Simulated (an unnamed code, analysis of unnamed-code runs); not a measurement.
# Charge state 0 of V_N in BN (F-43m), part 2 of 2

Wanted: the geometry of V_N at charge 0 in BN (F-43m), and the states that it brings. We take a cell of 64 host atoms with 1 N taken out.

unnamed code; plane-wave PAW DFT, LDA; relaxation and single points of a defect supercell.

So far: The starting structure; Relaxation, LDA.

## Step 2: Relaxation, LDA (continued)

Level of this step: plane-wave PAW DFT, LDA; relaxation of all atoms of a defect supercell (unnamed code).

Step by step:

| step | energy less that of the first step (eV) | largest force component (eV/Å) |
| --- | --- | --- |
| 1 | 0.0000 | 3.1049 |
| 2 | -2.3437 | 1.5929 |
| 3 | -3.0848 | 0.4437 |
| 4 | -2.9788 | 0.9183 |
| 5 | -3.1502 | 0.2165 |
| 6 | -3.1598 | 0.0814 |
| 7 | -3.1634 | 0.0732 |
| 8 | -3.1652 | 0.0535 |
| 9 | -3.1662 | 0.0339 |
| 10 | -3.1665 | 0.0216 |
| 11 | -3.1665 | 0.0111 |
| 12 | -3.1666 | 0.0071 |

Relaxation step 4 was tried and not accepted.

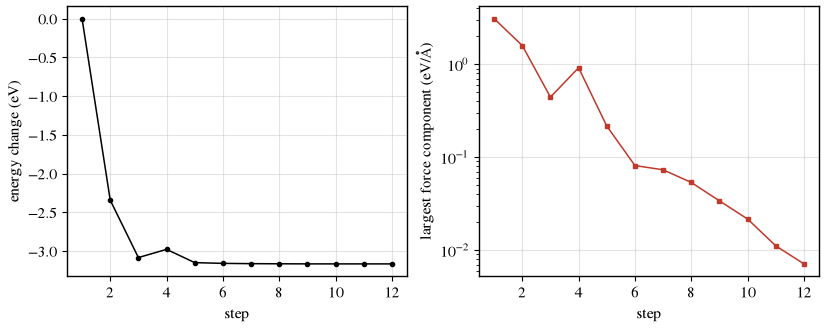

Energy and largest force along the relaxation.

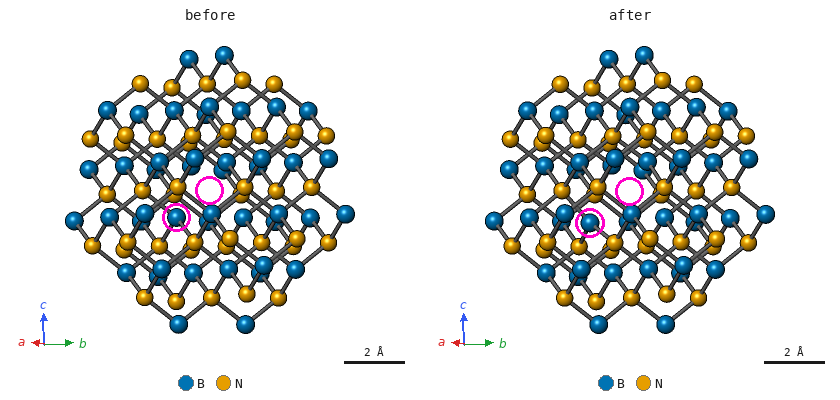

Before and after: the atoms that start within 5 Å of the centre. B33, which moves most, is ringed if it is among them. A ring with no atom in it marks the empty centre.

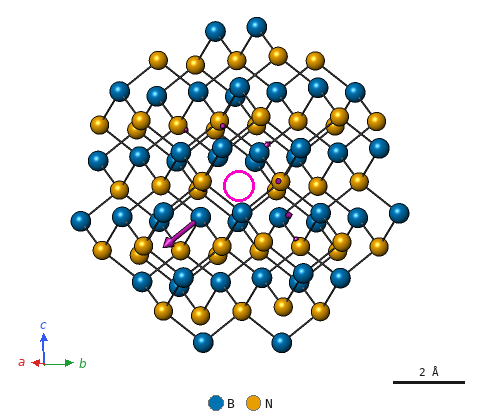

Displacements in the relaxation from the typed sites near the centre, exaggerated; the longest in the cell stands for 0.30 Å. A ring marks the centre wherever it is empty.

The atoms that moved most (Å, from the sites as typed, ahead of the random displacement):

| atom | dx | dy | dz | length |
| --- | --- | --- | --- | --- |
| B33 | 0.176 | -0.176 | 0.176 | 0.305 |
| B56 | -0.010 | 0.035 | -0.034 | 0.050 |
| B18 | -0.035 | 0.010 | -0.034 | 0.050 |
| B11 | -0.034 | 0.034 | -0.010 | 0.049 |
| N22 | -0.003 | 0.026 | 0.016 | 0.031 |
| N14 | -0.003 | -0.016 | -0.026 | 0.030 |
| N52 | -0.026 | 0.003 | 0.016 | 0.030 |
| N45 | -0.026 | -0.016 | -0.003 | 0.030 |

The largest force component ends at 0.0071 eV/Å, within the tolerance of 0.01 eV/Å. The energy fell by 3.17 eV, counted from the randomly displaced start.

Neighbours of the ideal centre at the end:

| atom | distance (Å) |
| --- | --- |
| B18 | 1.583 |
| B11 | 1.585 |
| B56 | 1.586 |
| B33 | 1.855 |
| N22 | 2.501 |
| N6 | 2.501 |
| N5 | 2.502 |
| N52 | 2.503 |
| N14 | 2.504 |
| N45 | 2.504 |
| N20 | 2.532 |
| N13 | 2.533 |
| N30 | 2.533 |
| N7 | 2.548 |
| N37 | 2.548 |
| N36 | 2.549 |

## Step 3: Single point

The relaxed structure is kept and the sampling changed to a 2×2×2 shifted mesh. This run also reports how far each state near the gap is spread, and the spin density at the nuclei.

The sampling is now a 2×2×2 shifted mesh.

The input, q0_M1.point/input.yaml:

```yaml
crystal:
  checkpoint: "../q0_M1.relax_smeared.run"
  host: checkpoint
basis:
  ecutwfc: 420
  xc_grid: 2
hamiltonian:
  xc: lda
kpoints:
  mp_grid: { grid: [2, 2, 2], shift: [0.5, 0.5, 0.5] }
magnetization:
  spin_polarized: true
  initial_magnetization: 1
  spin_locking: { lock_magnetization: hard }
scf:
  occupations: { method: fermi_dirac, width: 0.01 }
  max_iter: 100
output:
  forces: true
  eigenvalues: true
  charged_corrections:
    epsilon: 4.61
    static_epsilon: 6.79
    defect_position: [0.375, 0.375, 0.375]
  eigenstates: { localisation: true }
  populations: true
  efg: {}
  band_densities: [{ bands: [v1, v1] }, { bands: [c1, c1] }]
  write_density: true
  write_potential: true
  volumetric_format: npy
checkpoint:
  write: "../q0_M1.point.run"
  compress: false
  write_wavefunctions: false
  write_every: 100000
```

On the command line:

```
$ dft run input.yaml --threads 4 --pin off --max-ram 8478MiB --backend cpu --events-out ev --progress --plain --runs-dir out
```

Numbers of over 12 decimals in the logs are rounded to 6 here.

Log:

```text
[...]
crystal.checkpoint: the structure is that of <dir>, a `relax` run, at its step 12: its result, under lda at a charge of 0 e; 63 atoms read, 0 with a starting moment; no density is read with it (checkpoint.read); crystal.structure_sha256 for this input is
[...]
Crystal: 63 atoms, lattice volume = 367.234 Å³
Basis set: ecut = 420 eV, 7123 PW (Γ), exchange–correlation on 96×96×96 points (8 copies of the dense FFT grid, shifted against one another)
Bands: 189, of which v1, the nominal top of the filled ones, is band 126 counted from 1 (125 counted from 0)
Symmetry: 1 space group operations
[...]
k-points: 4 of 8 (time reversal used)
[...]
Starting moments: Σ|m| = 1 μB on 63 of 63 sites
[...]
SCF iter   1: F=—  HF=-16488.832791 eV  |F-HF|=—  |Δ(HF+E_count)|=         —  Δρ=7.41e-2 (↑7.30e-2 ↓7.41e-2)  dr2=6.31e1  dr2_m=1.08e-1  M=1.000 μB ∫|m|=1.000 μB  β_m=0.30  ethr=3.10e-3  ⟨swp⟩=6.0  Hψ=6292  notcnv=0  defer=292
[...]
SCF iter   9: F=-16464.689650 eV  HF=-16464.689650 eV  |F-HF|=6.06e-9  |Δ(HF+E_count)|=   2.53e-7  Δρ=1.28e-6 (↑1.22e-6 ↓1.28e-6)  dr2=1.72e-8  dr2_m=1.98e-10  M=1.000 μB ∫|m|=1.042 μB  ethr=3.98e-11  ⟨swp⟩=18.5  Hψ=13374  notcnv=0
SCF 1 converged in 9 iterations: F = -16464.689650 eV  dr2 = 1.72e-8
[...]
SCF converged after 9 iterations
Stability checked in part: among states of this total moment the steps that led to this state did not find it unstable. No probe was made; neither looks for a lower state of another moment (fixed_total_moment; see scf.lower_state_search)
Magnetization: 1.0000 μB (126.0000 up, 125.0000 down)
Absolute magnetization: 1.0434 μB (∫|ρ↑−ρ↓|, with the PAW one-centre terms)
[...]
Per-site moments (μB) at R_I (Å): [(0.000511427, 0.635965), (0.0021694, 0.637233), (0.00276335, 0.636366), [... 60 left out ...]
Free energy (F): -16464.689650 eV
[...]
Internal energy: -16464.689650 eV  (E = F + TS)
E sigma→0 (E₀):  -16464.689650 eV
Fermi energy:    15.561862 (↑ 15.606118, ↓ 13.627462) eV
[...]
--- Forces (eV/Å), atoms counted from 1 ---
  atom   1  B     -0.14396844    -0.13832756     0.13744680
  atom   2  B      0.04975535     0.13465741    -0.13483836
  [... 2 atoms left out ...]
  atom   5  N     -0.14703099    -0.03215585     0.16121778
  atom   6  N     -0.14693975    -0.16243441     0.03039026
  [... 4 atoms left out ...]
  atom  11  B      0.22412350    -0.21978579    -0.17288864
  [... 2 atoms left out ...]
  atom  14  N      0.03116621     0.14875013     0.16144488
  [... 3 atoms left out ...]
  atom  18  B      0.22882026     0.16727358     0.22348612
  [... 3 atoms left out ...]
  atom  22  N      0.02934536    -0.16266917    -0.14872381
  [... 10 atoms left out ...]
  atom  33  B     -0.95374996     0.95256662    -0.95301637
  [... 11 atoms left out ...]
  atom  45  N      0.16087479     0.14766576     0.02913731
  [... 6 atoms left out ...]
  atom  52  N      0.16280665    -0.02916161    -0.14680791
  [... 3 atoms left out ...]
  atom  56  B     -0.16434421    -0.22730057     0.22462094
  [... 7 atoms left out ...]
  max |Σ_I F_I| component: 2.60e-6 eV/Å
--- PAW observables at the nuclei: V_zz in 10²¹ V/m², potentials from the cell's mean, atoms counted from 1 ---
  [... 8 lines on atoms farther from the defect left out ...]
  atom   5  N  V_zz =    +0.652252   η = 0.8566   by run symmetry: allowed
            electrostatic potential = -517.918929 V   contact ρ = 1387.457223 e/Å³   contact ρ_s (e/Å³): all electrons +0.017088, valence +0.019415
  atom   6  N  V_zz =    +0.651591   η = 0.8614   by run symmetry: allowed
[...]
atom  11  B  V_zz =    +0.869104   η = 0.2459   by run symmetry: allowed
[...]
atom  14  N  V_zz =    +0.652896   η = 0.8564   by run symmetry: allowed
[...]
atom  18  B  V_zz =    +0.868311   η = 0.2484   by run symmetry: allowed
[...]
atom  22  N  V_zz =    +0.652661   η = 0.8615   by run symmetry: allowed
[...]
atom  33  B  V_zz =    +0.050092   η = 0.0125   by run symmetry: allowed
[...]
atom  45  N  V_zz =    +0.651934   η = 0.8616   by run symmetry: allowed
[...]
atom  52  N  V_zz =    +0.652354   η = 0.8640   by run symmetry: allowed
[...]
atom  56  B  V_zz =    +0.867122   η = 0.2488   by run symmetry: allowed
[...]
--- Band table (eV; the first three rows and the last of 8) ---
[...]
[... further k-points left out ...]
--- Löwdin populations: 63 sites ---
  site symbol       q [e]    m [muB]
     0      B      2.7131     0.0033
     1      B      2.7120     0.0047
  [... 2 atoms left out ...]
     4      N      5.2484     0.0019
     5      N      5.2484     0.0019
  [... 4 atoms left out ...]
    10      B      2.8128     0.0800
  [... 2 atoms left out ...]
    13      N      5.2484     0.0019
  [... 3 atoms left out ...]
    17      B      2.8128     0.0804
  [... 3 atoms left out ...]
    21      N      5.2484     0.0019
  [... 10 atoms left out ...]
    32      B      2.8556     0.4184
  [... 11 atoms left out ...]
    44      N      5.2483     0.0019
  [... 6 atoms left out ...]
    51      N      5.2483     0.0019
  [... 3 atoms left out ...]
    55      B      2.8128     0.0806
  [... 7 atoms left out ...]
  spilling = 0.003639 (of n_electrons = 251.000000)
--- Band densities, each state counted as filled ---
  window                                       electrons  max residual (eV)  cut levels
  bands: [v1, v1]                    1.000000 + 1.000000             2.3e-4           0
  bands: [c1, c1]                    1.000000 + 1.000000             1.5e-4           0
```

It took 39 s on 4 threads of Arm Neoverse V2, shared host; peak memory 1.6 GiB.

Under LDA at a 2×2×2 shifted mesh the largest force component on this structure is 0.95 eV/Å, so it isn't at rest in these settings.

States next to the filling edge at the first k-point, on the run's own zero (eigenstates.tsv). The participation number counts the atoms that a state is spread over, of 63; bands count from 0.

| spin | band | energy (eV) | occupation | participation | largest share on | share |
| --- | --- | --- | --- | --- | --- | --- |
| down | 119 | 9.665 | 1.00 | 37.3 | N63 | 0.08 |
| down | 120 | 9.698 | 1.00 | 37.5 | N63 | 0.08 |
| down | 121 | 9.858 | 1.00 | 44.4 | N47 | 0.04 |
| down | 122 | 10.507 | 1.00 | 44.6 | N39 | 0.04 |
| down | 123 | 10.524 | 1.00 | 44.3 | N23 | 0.04 |
| down | 124 | 11.548 | 1.00 | 10.9 | B11 | 0.17 |
| down | 125 | 15.707 | 0.00 | 10.1 | B56 | 0.28 |
| down | 126 | 16.160 | 0.00 | 7.4 | B18 | 0.25 |
| down | 127 | 16.187 | 0.00 | 9.3 | B33 | 0.28 |
| down | 128 | 16.859 | 0.00 | 59.9 | B25 | 0.02 |
| down | 129 | 16.938 | 0.00 | 53.6 | B11 | 0.05 |
| up | 120 | 9.685 | 1.00 | 37.4 | N63 | 0.08 |
| up | 121 | 9.846 | 1.00 | 44.5 | N47 | 0.04 |
| up | 122 | 10.490 | 1.00 | 44.5 | N39 | 0.04 |
| up | 123 | 10.512 | 1.00 | 44.3 | N23 | 0.04 |
| up | 124 | 11.345 | 1.00 | 11.8 | B11 | 0.16 |
| up | 125 | 15.417 | 1.00 | 9.2 | B33 | 0.25 |
| up | 126 | 15.795 | 0.00 | 10.7 | B56 | 0.17 |
| up | 127 | 15.997 | 0.00 | 6.8 | B11 | 0.26 |
| up | 128 | 16.823 | 0.00 | 60.0 | B25 | 0.02 |
| up | 129 | 16.904 | 0.00 | 56.3 | B11 | 0.04 |
| up | 130 | 17.113 | 0.00 | 51.8 | B33 | 0.05 |

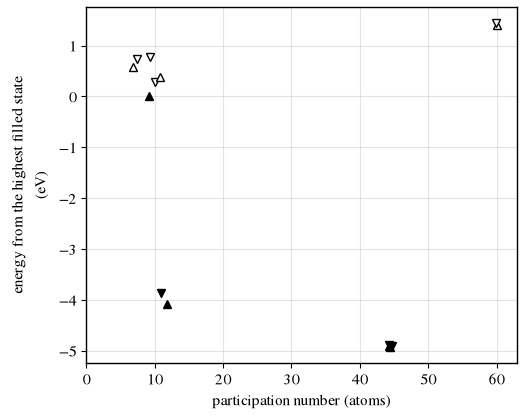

States next to the filling edge at the first k-point: energy against spread. Filled marks are occupied, open marks empty; triangles up and down are the spins.

Under LDA at the first k-point of a 2×2×2 shifted mesh, the highest filled state is spin up, spread over 9 of 63 atoms, and the lowest empty one, 0.29 eV above it, is spin down, spread over 10 of 63 atoms.

Löwdin populations of the atoms near the centre, and their excess over far atoms of the same element, which can also hold differences between inequivalent host sites (the log counts sites from 0):

| atom | distance from the centre (Å) | electrons | excess |
| --- | --- | --- | --- |
| B18 | 1.58 | 2.813 | 0.102 |
| B11 | 1.58 | 2.813 | 0.102 |
| B56 | 1.59 | 2.813 | 0.102 |
| B33 | 1.86 | 2.856 | 0.144 |
| N22 | 2.50 | 5.248 | -0.011 |
| N6 | 2.50 | 5.248 | -0.011 |
| N5 | 2.50 | 5.248 | -0.011 |
| N52 | 2.50 | 5.248 | -0.011 |

The largest moments in the atoms' spheres: B33 0.12, B56 0.02, B18 0.02, B11 0.02, N31 0.01, N55 0.01 μB.

Contact couplings A = (2/3) μ0 ge μB gN μN ρs / (2S h), for each element's most abundant magnetic isotope:

| atom | isotope | distance from the centre (Å) | contact spin density (e/Å³) | A (MHz) |
| --- | --- | --- | --- | --- |
| B56 | 11B | 1.59 | 0.208 | 44.3 |
| B18 | 11B | 1.58 | 0.208 | 44.2 |
| B11 | 11B | 1.58 | 0.207 | 44.0 |
| B33 | 11B | 1.86 | 0.114 | 24.3 |
| N55 | 14N | 5.06 | 0.362 | 17.3 |
| N31 | 14N | 5.06 | 0.362 | 17.3 |
| N47 | 14N | 5.06 | 0.362 | 17.3 |
| B35 | 11B | 3.91 | 0.0698 | 14.8 |
| B34 | 11B | 3.91 | 0.0698 | 14.8 |
| B32 | 11B | 3.91 | 0.0698 | 14.8 |

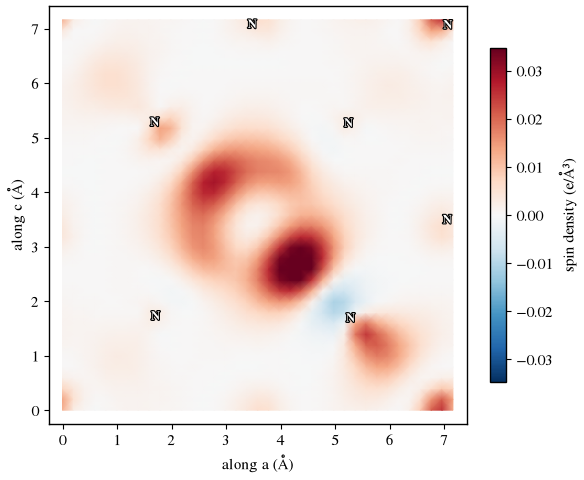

Spin density in the ac plane at fractional y = 0.375, through the centre, with atoms of N within 0.45 Å of it.

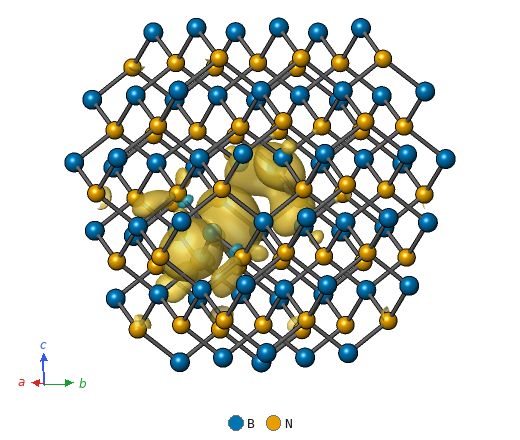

Surfaces of spin density = ±0.016 e/Å³, which hold about 50 % of the integral of its size. The two colours are the two signs. Atoms within 5.5 Å of the centre are drawn.

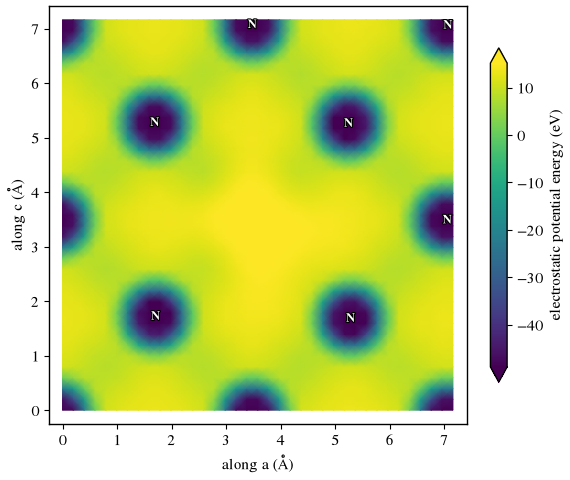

Electrostatic potential energy in the ac plane at fractional y = 0.375, through the centre, with atoms of N within 0.45 Å of it. With pseudopotentials it is smooth inside the atoms' cores, unlike the true potential.

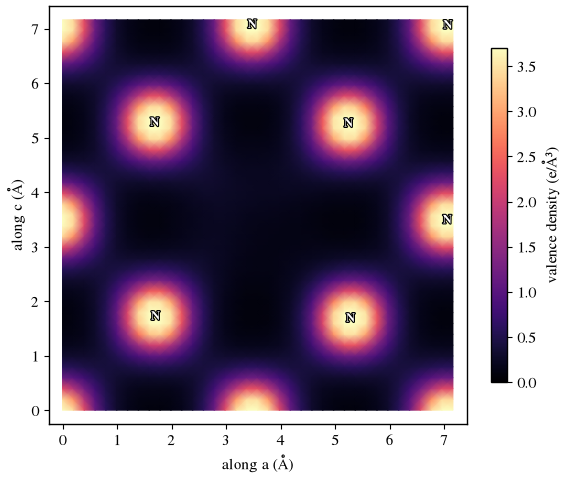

Valence density in the ac plane at fractional y = 0.375, through the centre, with atoms of N within 0.45 Å of it. It is the smooth field of the valence electrons, not physical close to the nuclei.

From the caveats of place-levels on the LDA run of this state at a 2×2×2 shifted mesh, each cut to its opening words:

- charge 0 (1 μB): its alignment with the host at atomic sites is doubtful: the mean over the far sites moves by -0.0561 eV from their farther parts to their nearer, more than [...]

## Step 4: Summary of results

* charge: 0
* total moment: 1.00 μB, locked in the input
* energy gained in the first finished relaxation of this state as set up: 3.17 eV, from the randomly displaced start
* largest displacement from the ideal sites: 0.30 Å
* atoms nearest to the centre: B 1.58, B 1.58, B 1.59, B 1.86, N 2.50, N 2.50, N 2.50, N 2.50, N 2.50, N 2.50, N 2.53, N 2.53, N 2.53, N 2.55 Å
* highest filled state at the first k-point: spin up, spread over 9 of 63 atoms
* lowest empty state at the first k-point: 0.29 eV above it, spin down, spread over 10 of 63 atoms

At charge 0 the cell relaxes by 3.17 eV from its start (a figure that depends in part on that start) in its first finished relaxation; after the last one (LDA) atoms stand up to 0.30 Å from the ideal sites; at the first k-point the highest filled state is spread over 9 of 63 atoms and the lowest empty one lies 0.29 eV above it. place-levels (LDA) holds charge 0 at 1 μB, and puts (+1/0) at 4.13 eV above the valence top, with a gap of 4.39 eV. The energy fell by 3.167 eV from the randomly displaced start; against the sites as typed, B33 ends farthest off, by 0.30 Å. Limits: the images are only 7.2 Å apart; LDA makes the gap too small and tends to spread out bound carriers; force components of up to 0.95 eV/Å remain in a run at the final settings.

[Logs are printed without paths, hosts, clocks, repeated set-up lines and the standing remarks that a program may print on its own settings, such as how far it seeks lower states.]

[Hosts, paths, dates, database ids (printed as entryN), source tags and the programs' standing remarks are cut or masked in the printed files.]

[A defect's name tells the site on which it was built; relaxed atoms can leave that site.]

[For some hosts the program warned that the k-mesh of the response run may be too coarse for force constants and the static dielectric constant; such warnings are not shown here.]
